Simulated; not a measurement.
# Atoms in VS₂

VS₂ in the hexagonal space group P6₃/mmc, a = 3.180 Å and c = 13.647 Å. Cell and atoms were relaxed with PBE.

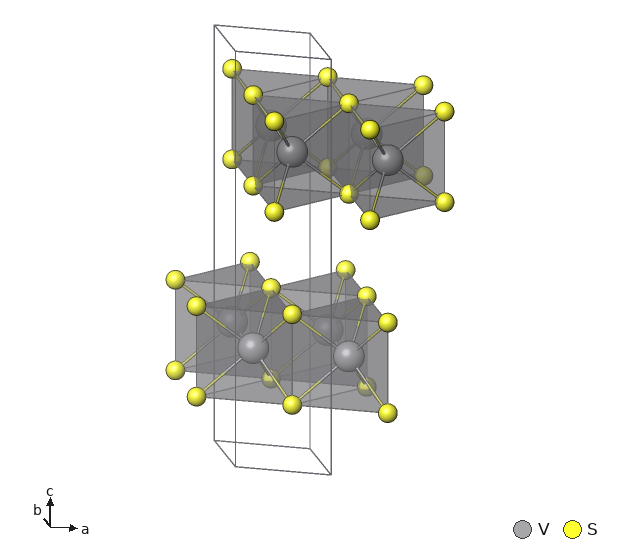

The V atoms sit inside the shaded polyhedra. Thin lines mark the conventional cell. Atoms beyond the cell are drawn where they complete the neighbours of those inside.

Each V has six S neighbours, 2.36 Å away, at the corners of a trigonal prism. The VS₆ trigonal prisms share edges with one another. Each S is bound to three V. The bonds drawn link the atoms into layers; none run from one layer to the next.

With 2 formula units in a cell of 119.5 Å³ the density is 3.20 g/cm³. Whether VS₂ takes this structure at room conditions isn't tested here.

Run time: 2.1 min on 1 thread of Intel Xeon Platinum 8488C (Sapphire Rapids), shared host (cell relaxation, PBE, spin-polarised, VS2, 6 atoms, k-mesh 14×14×3, cutoff 420 eV).
